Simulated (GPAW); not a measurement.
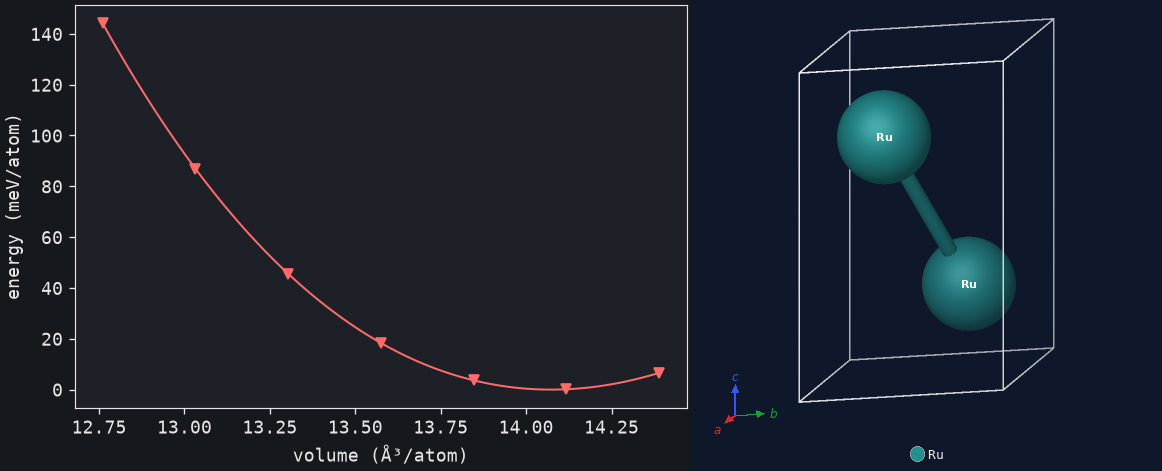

The figure shows the energy against volume for Ru, space group P6_3/mmc (No. 194). The conventional cell is drawn beside the plot.

The given structure:
```xyz
2
Lattice="2.7058 0.0000 0.0000 -1.3529 2.3433 0.0000 0.0000 0.0000 4.2819" Properties=species:S:1:pos:R:3 pbc="T T T"
Ru    1.3529    0.7811    3.2114
Ru    0.0000    1.5622    1.0705
```

Computed with GPAW 26.7.0: PAW DFT in plane waves, on a grid or in atomic orbitals, no spin polarisation; energies at scaled volumes of the given cell, shape and fractions fixed, counted from the fit's minimum, third-order Birch-Murnaghan fit. Level: PBE.

- k mesh: 8×8×5
- occupations: Fermi–Dirac
- smearing width: 0.05 eV
- potentials: GPAW PAW data sets (gpaw data 1.2.1), other valence
- wave cutoff: 600 eV
- program settings: basis pw

From this curve and the settings, what does the calculation give for the pressure at the same points?

The pressure falls from 38.56 GPa at volume 12.76 Å³/atom to −6.72 GPa at 14.39 Å³/atom, and changes sign near 14.07 Å³/atom.

```tsv
volume (Å³/atom)	pressure (GPa)
12.76	38.56
13.03	28.67
13.30	19.86
13.57	12.01
13.85	5.03
14.12	-1.19
14.39	-6.72
```

Keep in mind: coarse k mesh; shape and atomic fractions are frozen while scaling, which makes layered, chain and framework solids too stiff.

Time and hardware: the PBE equation of state behind this (2 atoms in its input) took 52 s of wall time on one thread of AMD EPYC 7R13 (Zen 3). The host was shared with other jobs, which can slow a run.
